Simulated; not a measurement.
# AlAu2: structure types compared, part 3 of 3

Aim: relax 2 candidate structures of AlAu2 by the same steps and rank them by energy.

DFT PBE, scalar-relativistic, plane waves, PAW.

### Step 8. Changing settings: dispersion d3bjatm, hubbard.sites [{species: Au, l: d, u_eff: 3.0}], hubbard.double_counting fll, chi_scale 0.3

input.yaml reads:

```yaml
crystal:
  lattice:
    - [4.711365603, 0.0, 0.0]
    - [-2.3556828015, 4.0801622988, 0.0]
    - [0.0, 0.0, 2.7856095953]
  atoms:
    - { symbol: Al, position: [0.0, 0.0, 0.0] }
    - { symbol: Au, position: [0.3333333333, 0.6666666667, 0.5] }
    - { symbol: Au, position: [0.6666666667, 0.3333333333, 0.5] }
basis:
  ecutwfc: 420
kpoints:
  mp_grid: { grid: [12, 12, 16] }
hamiltonian:
  xc: pbe
  dispersion: d3bjatm
  hubbard: { sites: [{ species: Au, l: d, u_eff: 3.0 }], double_counting: fll }
scf:
  occupations: { method: gaussian, width: 0.1 }
  initial_density: { chi_scale: 0.3 }
output:
  forces: true
  eigenvalues: true
  stress: true
```

Started as:

```
> dft run input.yaml --threads 1 --pin off --max-ram 2560MiB --backend cpu --events-out ev --progress --plain --runs-dir out
```

Output (excerpt; [...] marks lines left out):

```text
Warning: RAYON_NUM_THREADS=1 ignored (pool sized by the plan → 1); use --threads N
Al: projections on atomic orbitals take those of the free atom [Ne] 3s2 3p1, of charge +0.00 (hamiltonian.pseudopotentials.projection_atoms); the dataset's partial waves leave at most 3.3e-8 of an orbital's norm unspanned inside its sphere
[...]
--- Forces (eV/Å), atoms counted from 1 ---
  atom   1  Al     0.00000000     0.00000000     0.00000000
  atom   2  Au     0.00000000     0.00000000     0.00000000
  atom   3  Au     0.00000000     0.00000000     0.00000000
[...]
--- Stress (GPa, compression-positive) ---
       -1.584515       0.000000       0.000000
        0.000000      -1.584515       0.000000
        0.000000       0.000000      -2.866823
  P = ⅓ Tr σ = -2.0120 GPa (-20.120 kbar)
--- Band table (eV; the first three rows and the last of 171) ---
[... band rows left out ...]
[...]
Occupation matrices written to <dir>
```

Wall time 17 s (1 thread of Intel Xeon Platinum 8375C at 2.90GHz (Ice Lake), shared host); peak memory 0.62 GiB.

| run | ending | energy change | pressure (GPa) | gap (eV) | force (eV/Å) | cycles | time |
| --- | --- | --- | --- | --- | --- | --- | --- |
| step 7 | converged | 0 | 0.0 | 0.00 | 0.00 | - | 43 s |
| variant | converged | -179.7 meV/atom (U changed: no physical gain or loss) (offset of the dispersion model) | -2.0 | 0.00 | 0.00 | 8 | 17 s |

Changing the dispersion term, Hubbard U and start moves the energy by -179.7 meV/atom, and the pressure goes from 0.0 to -2.0 GPa. The U term adds an energy of its own, so the shift says nothing about which run is better.

### Step 9. What came out

What follows sums up all 3 parts.

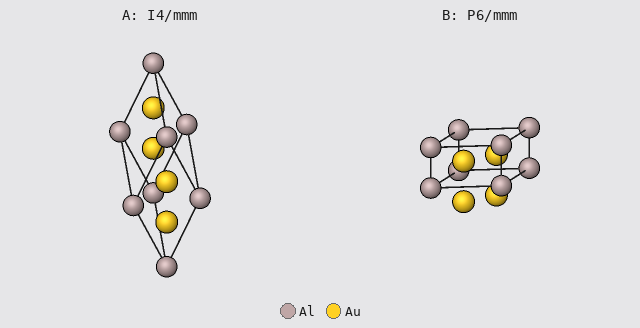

The relaxed structures, one cell each, at one scale.

Formation energies count from the elements, computed with the same settings in runs not shown here.

| candidate | start | space group at the end | atoms | volume (Å³/atom) | energy above the lowest (meV/atom) | gap on the mesh (eV) | formation energy (eV/atom) |
| --- | --- | --- | --- | --- | --- | --- | --- |
| A | structure listed in a database for this formula (I4/mmm, No. 139) | I4/mmm | 3 | 16.85 | 0.0 | 0.00 | -0.318 |
| B | TbCd2 type (P6/mmm, No. 191) | P6/mmm | 3 | 17.85 | 263.2 | 0.00 | -0.054 |

The lowest is A, in I4/mmm; B follows 263 meV/atom higher. Other structures, not tried here, may lie lower. With -0.32 eV/atom the lowest lies under the elements, which doesn't yet make it stable against other compounds of them. Spin-orbit coupling is left out for Au.
